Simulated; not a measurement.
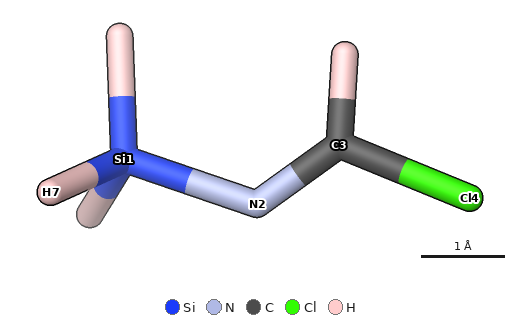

Figure 1. The input geometry (stick view, seen at a tilt; atoms are numbered from 1 in the order of the input). Bond lengths as drawn: C–Cl 1.75 Å, C–H 1.09 Å, C–N 1.24 Å, H–Si 1.48 to 1.49 Å and N–Si 1.74 Å.

## Run report: CH₄ClNSi, molecular dynamics

The run: molecular dynamics of CH₄ClNSi, SMILES [SiH3]N=CCl. Method and program: RKS PBE/def2-SVP.

The geometry comes from this level: PBE0-D4/def2-TZVP. Figures and captions count atoms from 1; the log counts them from 0 in places.

Input file
```yaml
crystal:
  periodic: [false, false, false]
  atoms:
    - {symbol: Si, position_ang: [-0.121353, 1.175634, -0.350683]}
    - {symbol: N, position_ang: [0.535707, -0.166084, 0.542017]}
    - {symbol: C, position_ang: [0.196944, -1.350006, 0.417522]}
    - {symbol: Cl, position_ang: [0.916468, -2.631707, 1.361811]}
    - {symbol: H, position_ang: [-1.171135, 0.740937, -1.317295]}
    - {symbol: H, position_ang: [-0.703444, 2.124245, 0.627504]}
    - {symbol: H, position_ang: [0.995652, 1.819652, -1.080787]}
    - {symbol: H, position_ang: [-0.556639, -1.769673, -0.256089]}
basis:
  gaussian: {orbitals: def2-SVP}
hamiltonian: {xc: {name: PBE}}
md: {timestep: 1 fs, n_steps: 30, ensemble: nvt_langevin, temperature: 1000, initial_velocities: maxwell_boltzmann, friction: 0.01, seed: 639}
```

Hardware: 2 threads of Arm Neoverse V2, 23 GiB of memory available, shared host.

Launched with:
```bash
dft run in.yaml --threads 2 --pin off --events-out ev --progress --plain --max-ram 4352MiB
```

The program's output
```
Functional definition: PBE
  name "PBE"
  cite "Perdew, Burke & Ernzerhof, Phys. Rev. Lett. 77, 3865 (1996) doi:10.1103/PhysRevLett.77.3865"
  parent pbe
  parameter kappa = 0.804
  parameter beta = 0.06672455060314922
  exchange = pbe_x(kappa = kappa, mu = beta*pi^2/3)
  correlation = pbe_c(beta = beta)
953 factors; their error is unknown
mean field evaluation 1: about -22963.4362 eV, gradient 5.9e1 eV
mean field evaluation 2: about -22925.1600 eV, gradient 1.3e2 eV
mean field evaluation 4: about -22970.5408 eV, gradient 1.9e1 eV
mean field evaluation 8: about -22971.3396 eV, gradient 1.6e-1 eV
mean field evaluation 16: about -22971.2735 eV, gradient 5.4e-5 eV
mean field -22971.27351954 eV, -844.1787313546 hartree, gradient 5.4e-5 eV, S^2 0.000000; 0 other end points of the search recorded, 0 dependent functions left out
the calculation of the forces begins
reference -22971.27355198 eV, -844.1787325469 hartree; 24, 24 occupied and 60, 60 virtual orbitals, 953 factors
md step     0: t =     0.00 fs  T =   875.0 K  F+E_penalty+E_count = -22971.27351954 eV  E_kin = 0.904820 eV  (25 SCF iters)
these checks for a lower state are left out or cut short: starts, cluster_reference, orbital_swaps, neighbouring_geometries, increment
953 factors; their error is unknown
mean field -22971.24206817 eV, -844.1775755380 hartree, gradient 1.4e-5 eV, S^2 0.000000; 0 other end points of the search recorded, 0 dependent functions left out
the calculation of the forces begins
reference -22971.24210065 eV, -844.1775767319 hartree; 24, 24 occupied and 60, 60 virtual orbitals, 953 factors
md step     1: t =     1.00 fs  T =   821.6 K  F+E_penalty+E_count = -22971.24206817 eV  E_kin = 0.849634 eV  (30 SCF iters)
[... from here on the SCF iterations and repeated set-up lines of each step are left out, up to the last step ...]
md step     2: t =     2.00 fs  T =   698.3 K  F+E_penalty+E_count = -22971.18891330 eV  E_kin = 0.722149 eV  (30 SCF iters)
md step     3: t =     3.00 fs  T =   556.8 K  F+E_penalty+E_count = -22971.14323207 eV  E_kin = 0.575742 eV  (30 SCF iters)
md step     4: t =     4.00 fs  T =   547.7 K  F+E_penalty+E_count = -22971.10833628 eV  E_kin = 0.566327 eV  (31 SCF iters)
md step     5: t =     5.00 fs  T =   582.8 K  F+E_penalty+E_count = -22971.09861975 eV  E_kin = 0.602679 eV  (30 SCF iters)
md step     6: t =     6.00 fs  T =   567.1 K  F+E_penalty+E_count = -22971.12174327 eV  E_kin = 0.586400 eV  (31 SCF iters)
md step     7: t =     7.00 fs  T =   562.4 K  F+E_penalty+E_count = -22971.15356938 eV  E_kin = 0.581602 eV  (30 SCF iters)
md step     8: t =     8.00 fs  T =   560.2 K  F+E_penalty+E_count = -22971.17344608 eV  E_kin = 0.579311 eV  (31 SCF iters)
md step     9: t =     9.00 fs  T =   573.1 K  F+E_penalty+E_count = -22971.16407203 eV  E_kin = 0.592623 eV  (31 SCF iters)
md step    10: t =    10.00 fs  T =   554.1 K  F+E_penalty+E_count = -22971.12273651 eV  E_kin = 0.572995 eV  (31 SCF iters)
md step    11: t =    11.00 fs  T =   505.5 K  F+E_penalty+E_count = -22971.08728235 eV  E_kin = 0.522774 eV  (31 SCF iters)
md step    12: t =    12.00 fs  T =   575.7 K  F+E_penalty+E_count = -22971.07355448 eV  E_kin = 0.595291 eV  (31 SCF iters)
md step    13: t =    13.00 fs  T =   531.7 K  F+E_penalty+E_count = -22971.08142733 eV  E_kin = 0.549818 eV  (31 SCF iters)
md step    14: t =    14.00 fs  T =   547.4 K  F+E_penalty+E_count = -22971.11635557 eV  E_kin = 0.566107 eV  (31 SCF iters)
md step    15: t =    15.00 fs  T =   604.5 K  F+E_penalty+E_count = -22971.16576505 eV  E_kin = 0.625062 eV  (31 SCF iters)
md step    16: t =    16.00 fs  T =   600.4 K  F+E_penalty+E_count = -22971.20413327 eV  E_kin = 0.620908 eV  (27 SCF iters)
md step    17: t =    17.00 fs  T =   525.0 K  F+E_penalty+E_count = -22971.20953818 eV  E_kin = 0.542920 eV  (31 SCF iters)
md step    18: t =    18.00 fs  T =   497.2 K  F+E_penalty+E_count = -22971.18605552 eV  E_kin = 0.514164 eV  (31 SCF iters)
md step    19: t =    19.00 fs  T =   544.6 K  F+E_penalty+E_count = -22971.14446835 eV  E_kin = 0.563187 eV  (31 SCF iters)
md step    20: t =    20.00 fs  T =   585.3 K  F+E_penalty+E_count = -22971.11182014 eV  E_kin = 0.605205 eV  (31 SCF iters)
md step    21: t =    21.00 fs  T =   637.9 K  F+E_penalty+E_count = -22971.11429845 eV  E_kin = 0.659612 eV  (31 SCF iters)
md step    22: t =    22.00 fs  T =   652.8 K  F+E_penalty+E_count = -22971.13833221 eV  E_kin = 0.675065 eV  (30 SCF iters)
md step    23: t =    23.00 fs  T =   716.7 K  F+E_penalty+E_count = -22971.15622871 eV  E_kin = 0.741084 eV  (30 SCF iters)
md step    24: t =    24.00 fs  T =   770.0 K  F+E_penalty+E_count = -22971.14907045 eV  E_kin = 0.796278 eV  (29 SCF iters)
md step    25: t =    25.00 fs  T =   805.5 K  F+E_penalty+E_count = -22971.11498491 eV  E_kin = 0.832964 eV  (29 SCF iters)
md step    26: t =    26.00 fs  T =   759.2 K  F+E_penalty+E_count = -22971.07631077 eV  E_kin = 0.785084 eV  (30 SCF iters)
md step    27: t =    27.00 fs  T =   642.1 K  F+E_penalty+E_count = -22971.05104181 eV  E_kin = 0.663980 eV  (30 SCF iters)
md step    28: t =    28.00 fs  T =   594.2 K  F+E_penalty+E_count = -22971.04197190 eV  E_kin = 0.614458 eV  (31 SCF iters)
md step    29: t =    29.00 fs  T =   604.6 K  F+E_penalty+E_count = -22971.05132591 eV  E_kin = 0.625219 eV  (30 SCF iters)
these checks for a lower state are left out or cut short: starts, cluster_reference, orbital_swaps, neighbouring_geometries, increment
953 factors; their error is unknown
mean field -22971.06915470 eV, -844.1712210852 hartree, gradient 1.9e-5 eV, S^2 0.000000; 0 other end points of the search recorded, 0 dependent functions left out
the calculation of the forces begins
reference -22971.06918735 eV, -844.1712222852 hartree; 24, 24 occupied and 60, 60 virtual orbitals, 953 factors
953 factors; their error is unknown
mean field evaluation 256: about -22971.1369 eV, gradient 2.6e-2 eV
mean field -22971.06915470 eV, -844.1712210852 hartree, gradient 2.0e-5 eV, S^2 0.000000; 1 other end points of the search recorded, 0 dependent functions left out
the calculation of the forces begins
reference -22971.06918735 eV, -844.1712222852 hartree; 24, 24 occupied and 60, 60 virtual orbitals, 953 factors
md step    30: t =    30.00 fs  T =   606.3 K  F+E_penalty+E_count = -22971.06915470 eV  E_kin = 0.627002 eV  (28 SCF iters)
```

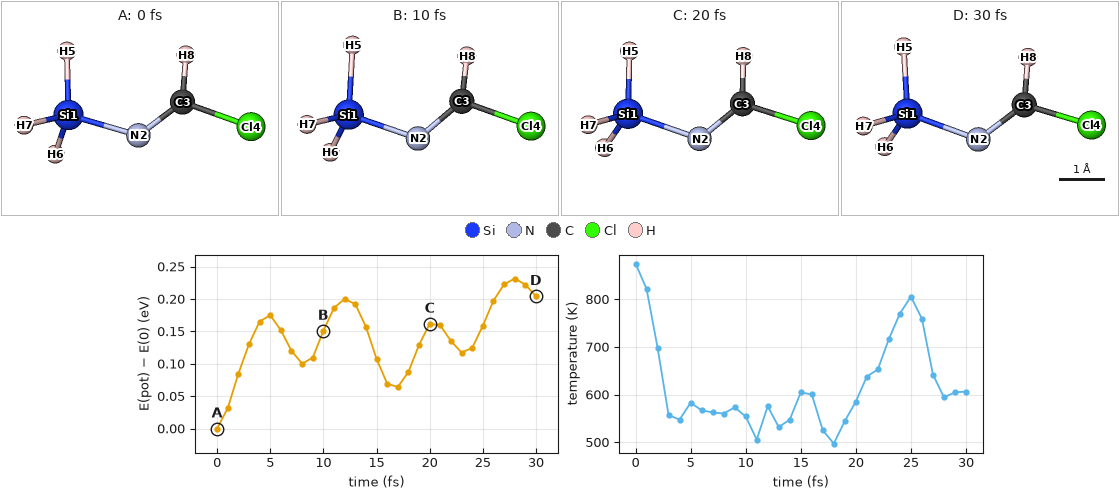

Figure 2. Frames of the molecular dynamics (ball-and-stick, seen at a tilt) above the curves, on which the letters mark them. The trajectory kept here has 31 frames over 30 fs. The temperature starts at 875 K, ranges from 497 to 875 K and averages 634 K over the second half. The potential energy ends 0.204 eV above its first value. After an unweighted best fit of the last frame on the first, the root-mean-square displacement is 0.11 Å, and H6 has moved furthest (0.19 Å).

```
Total energy: -22971.06918735 eV, -844.1712222852 hartree
Atom 0 at    -0.156808     1.074349    -0.512307 Å, force     0.265866    -0.281838    -0.796285 eV/Å
Atom 1 at     0.294024    -0.134834     0.732050 Å, force    -0.068479    -1.379705    -0.659535 eV/Å
Atom 2 at     0.400223    -1.396027     0.474356 Å, force    -0.736949     2.405035    -0.743683 eV/Å
Atom 3 at     0.868380    -2.587447     1.571593 Å, force     0.519834    -0.835101     1.335208 eV/Å
Atom 4 at    -0.566791     0.538824    -1.949414 Å, force     0.569195     0.088574     0.931925 eV/Å
Atom 5 at    -1.341810     1.889734    -0.173877 Å, force    -0.367848     0.078842     0.523970 eV/Å
Atom 6 at     1.005650     2.045530    -0.562471 Å, force    -0.111173    -0.251683    -0.152948 eV/Å
Atom 7 at     0.173356    -1.909350    -0.478276 Å, force    -0.070446     0.175877    -0.438652 eV/Å
Dipole moment:    -0.053930    -0.153913    -0.247657 e Å
```

Trajectory as extended XYZ (Å, eV, eV/Å), 12 of the 31 frames kept, from step=0 to step=30
```
8
Properties=species:S:1:pos:R:3:forces:R:3 step=0 time_fs=0.0 energy=-22971.27352 temperature=875.0
Si   -0.1214    1.1756   -0.3507   -0.0669   0.2289  -0.1079
N     0.5357   -0.1661    0.5420    0.5324   1.0228   0.3465
C     0.1969   -1.3500    0.4175   -0.0370  -0.8595   0.1163
Cl    0.9165   -2.6317    1.3618    0.1903  -0.4494   0.2696
H    -1.1711    0.7409   -1.3173   -0.2557  -0.0750  -0.2408
H    -0.7034    2.1242    0.6275   -0.1320   0.2440   0.2059
H     0.9957    1.8197   -1.0808    0.2426   0.1769  -0.1709
H    -0.5566   -1.7697   -0.2561   -0.4737  -0.2887  -0.4187
8
Properties=species:S:1:pos:R:3:forces:R:3 step=3 time_fs=3.0 energy=-22971.14323 temperature=556.8
Si   -0.1155    1.1581   -0.3739    0.4642   1.7144   0.4369
N     0.5137   -0.1608    0.5672    0.9932   2.3952   0.4141
C     0.2189   -1.3327    0.4020   -0.9449  -2.6082   0.1807
Cl    0.9105   -2.6229    1.3817    0.2386  -0.3812   0.1620
H    -1.0222    0.6333   -1.4106   -0.5721  -0.0590  -0.3984
H    -0.7780    2.1868    0.6218    0.3629  -0.7577  -0.7927
H     1.0730    1.8504   -1.0786   -0.5290  -0.2741   0.3483
H    -0.5664   -1.7814   -0.2404   -0.0129  -0.0294  -0.3508
8
Properties=species:S:1:pos:R:3:forces:R:3 step=5 time_fs=5.0 energy=-22971.09862 temperature=582.8
Si   -0.1131    1.1490   -0.3876    0.4441   1.7149   0.0466
N     0.5047   -0.1522    0.5854    0.8057   1.7554   0.2997
C     0.2277   -1.3317    0.3939   -1.3743  -2.4956   0.0090
Cl    0.9073   -2.6181    1.3946    0.2041  -0.3057   0.0634
H    -0.9541    0.5578   -1.4788   -0.3595   0.1685  -0.0740
H    -0.8125    2.1893    0.5867    0.3888  -0.8546  -0.8902
H     1.1096    1.8565   -1.0653   -0.7673  -0.3846   0.4509
H    -0.5752   -1.8036   -0.2650    0.6584   0.4016   0.0946
8
Properties=species:S:1:pos:R:3:forces:R:3 step=8 time_fs=8.0 energy=-22971.17345 temperature=560.2
Si   -0.1128    1.1406   -0.4045    0.3025   0.5837  -0.9512
N     0.4955   -0.1303    0.6145    0.0865  -0.9959  -0.1103
C     0.2317   -1.3444    0.3786   -0.2638   0.1737   0.9969
Cl    0.9063   -2.6141    1.4141    0.0404  -0.1277  -0.1675
H    -0.8712    0.4689   -1.5769   -0.0423   0.5298   0.4681
H    -0.8446    2.1496    0.4617   -0.0715  -0.2736  -0.3080
H     1.1178    1.8355   -1.0052   -0.4601  -0.1518   0.1904
H    -0.5303   -1.8089   -0.3051    0.4083   0.2619  -0.1183
8
Properties=species:S:1:pos:R:3:forces:R:3 step=11 time_fs=11.0 energy=-22971.08728 temperature=505.5
Si   -0.1144    1.1345   -0.4212   -0.1046  -1.0299  -1.3335
N     0.4868   -0.1131    0.6392   -0.4658  -2.7433  -0.3764
C     0.2411   -1.3576    0.3760    0.8248   2.2178   1.9034
Cl    0.9054   -2.6118    1.4345   -0.0570  -0.0330  -0.2621
H    -0.8024    0.4326   -1.6490    0.0561   0.6321   0.6844
H    -0.8954    2.1019    0.3301   -0.6748   0.5003   0.3639
H     1.0985    1.7723   -0.9163    0.6123   0.5645  -0.3777
H    -0.4394   -1.8089   -0.3534   -0.1909  -0.1084  -0.6020
8
Properties=species:S:1:pos:R:3:forces:R:3 step=14 time_fs=14.0 energy=-22971.11636 temperature=547.4
Si   -0.1211    1.1241   -0.4413   -0.0840  -0.8651  -0.6277
N     0.4688   -0.1091    0.6575   -0.6989  -2.6685  -0.3462
C     0.2577   -1.3578    0.3869    0.1601   1.6466   0.7008
Cl    0.9067   -2.6078    1.4550   -0.0786  -0.0103  -0.2148
H    -0.7363    0.4377   -1.6646   -0.1319   0.3448   0.2438
H    -0.9863    2.0987    0.2315   -0.4612   0.2996   0.2603
H     1.1273    1.7341   -0.8360    0.8048   0.7846  -0.4879
H    -0.3535   -1.8402   -0.4466    0.4897   0.4682   0.4716
8
Properties=species:S:1:pos:R:3:forces:R:3 step=16 time_fs=16.0 energy=-22971.20413 temperature=600.4
Si   -0.1272    1.1181   -0.4554    0.4718   0.1059   0.1125
N     0.4517   -0.1170    0.6680   -0.6493  -1.5119  -0.2543
C     0.2700   -1.3546    0.3983    0.0269   0.9701   0.2216
Cl    0.9052   -2.6027    1.4679   -0.0457  -0.1037  -0.1090
H    -0.7099    0.4578   -1.6606   -0.2875   0.0115  -0.2661
H    -1.0822    2.1036    0.1787    0.1348  -0.2107  -0.0210
H     1.1742    1.7536   -0.8159   -0.0370   0.4019  -0.2134
H    -0.2843   -1.8277   -0.4774    0.3859   0.3369   0.5297
8
Properties=species:S:1:pos:R:3:forces:R:3 step=19 time_fs=19.0 energy=-22971.14447 temperature=544.6
Si   -0.1332    1.1121   -0.4702    1.0465   1.0214   1.1579
N     0.4265   -0.1403    0.6832   -0.5097   1.1142  -0.0335
C     0.2921   -1.3528    0.4143    0.1373  -0.2892   0.0898
Cl    0.9000   -2.5958    1.4851    0.0742  -0.3804   0.1599
H    -0.6870    0.4988   -1.6585   -0.4491  -0.4687  -1.0047
H    -1.2029    2.0946    0.1000    0.7355  -0.6183  -0.1197
H     1.2157    1.8147   -0.7834   -0.8615  -0.0870   0.0189
H    -0.1681   -1.7968   -0.4838   -0.1732  -0.2920  -0.2686
8
Properties=species:S:1:pos:R:3:forces:R:3 step=22 time_fs=22.0 energy=-22971.13833 temperature=652.8
Si   -0.1362    1.1055   -0.4816    0.5368   0.4605   0.6295
N     0.3983   -0.1553    0.6977   -0.5350   2.8204   0.1410
C     0.3192   -1.3561    0.4346   -0.0696  -1.3989  -0.7001
Cl    0.8914   -2.5909    1.5066    0.2146  -0.6146   0.4826
H    -0.6804    0.5380   -1.7421    0.0099  -0.3309  -0.3897
H    -1.2666    2.0491   -0.0147    0.6409  -0.4673   0.1946
H     1.1756    1.8610   -0.7219   -0.5863  -0.0728  -0.0434
H    -0.0602   -1.7960   -0.5009   -0.2114  -0.3965  -0.3147
8
Properties=species:S:1:pos:R:3:forces:R:3 step=25 time_fs=25.0 energy=-22971.11499 temperature=805.5
Si   -0.1438    1.0957   -0.4888   -0.2982  -1.0015  -0.6790
N     0.3609   -0.1492    0.7100   -0.5809   1.7641  -0.0561
C     0.3473   -1.3662    0.4524   -0.2279  -0.6633  -1.0556
Cl    0.8827   -2.5882    1.5320    0.3475  -0.6762   0.8079
H    -0.6676    0.5492   -1.8622    0.5321  -0.0176   0.6787
H    -1.2776    1.9734   -0.1302   -0.2344   0.1515   0.6616
H     1.0683    1.8908   -0.6527    0.5757   0.4966  -0.2225
H     0.0346   -1.8448   -0.5005   -0.1139  -0.0536  -0.1350
8
Properties=species:S:1:pos:R:3:forces:R:3 step=27 time_fs=27.0 energy=-22971.05104 temperature=642.1
Si   -0.1496    1.0871   -0.4983   -0.2046  -1.3208  -1.1003
N     0.3321   -0.1423    0.7182   -0.4447   0.3716  -0.3516
C     0.3699   -1.3775    0.4597   -0.3195   0.6871  -0.6396
Cl    0.8762   -2.5867    1.5491    0.4406  -0.7238   1.0466
H    -0.6459    0.5544   -1.9230    0.6694   0.0675   1.0111
H    -1.2874    1.9278   -0.1693   -0.6967   0.4083   0.7782
H     1.0233    1.9372   -0.6101    0.7269   0.5163  -0.2303
H     0.0966   -1.8799   -0.4809   -0.1714  -0.0062  -0.5142
8
Properties=species:S:1:pos:R:3:forces:R:3 step=30 time_fs=30.0 energy=-22971.06916 temperature=606.3
Si   -0.1568    1.0743   -0.5123    0.2659  -0.2818  -0.7963
N     0.2940   -0.1348    0.7320   -0.0685  -1.3797  -0.6595
C     0.4002   -1.3960    0.4744   -0.7369   2.4050  -0.7437
Cl    0.8684   -2.5874    1.5716    0.5198  -0.8351   1.3352
H    -0.5668    0.5388   -1.9494    0.5692   0.0886   0.9319
H    -1.3418    1.8897   -0.1739   -0.3678   0.0788   0.5240
H     1.0056    2.0455   -0.5625   -0.1112  -0.2517  -0.1529
H     0.1734   -1.9094   -0.4783   -0.0704   0.1759  -0.4387
```

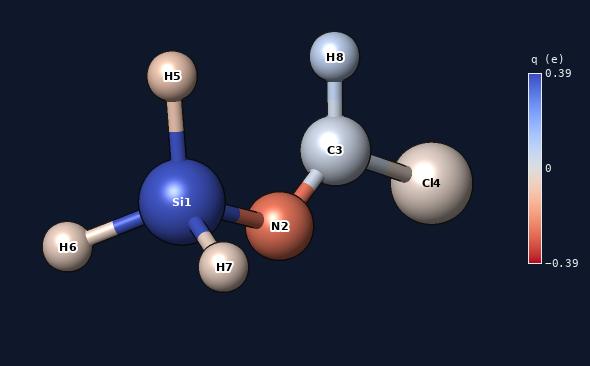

Figure 3. Mulliken charges, as the colour of each atom (ball-and-stick view, seen at a tilt; atoms are numbered from 1 in the order of the input). By element: Si +0.37, N −0.26, C +0.04, Cl −0.03 and H −0.08 to +0.07 e.

Key numbers

```json
{"quantity": "outcome", "value": "finished"}
{"quantity": "mean temperature over the second half", "value": "634 K"}
{"quantity": "trajectory", "value": "30 steps, 30 fs"}
{"quantity": "ensemble", "value": "nvt_langevin"}
{"quantity": "temperature in the input", "value": "1000 K"}
{"quantity": "time step", "value": "1 fs"}
{"quantity": "potential energy (last step)", "value": "−22971.0692 eV"}
{"quantity": "SCF solution under orbital rotations (last step)", "value": "stable"}
{"quantity": "largest force (length of the vector) (last step)", "value": "2.623 eV/Å"}
{"quantity": "dipole moment (last step)", "value": "1.42 D"}
{"quantity": "wall time", "value": "32 s (CPU time 61 s)"}
{"quantity": "peak memory", "value": "0.11 GiB"}
```

Notes

So short a trajectory is not equilibrated. The logged temperature at the start can lie below the typed one, since it is counted over all degrees of freedom. The mean temperature stays far from the 1000 K of the thermostat over the second half: the run isn't equilibrated.
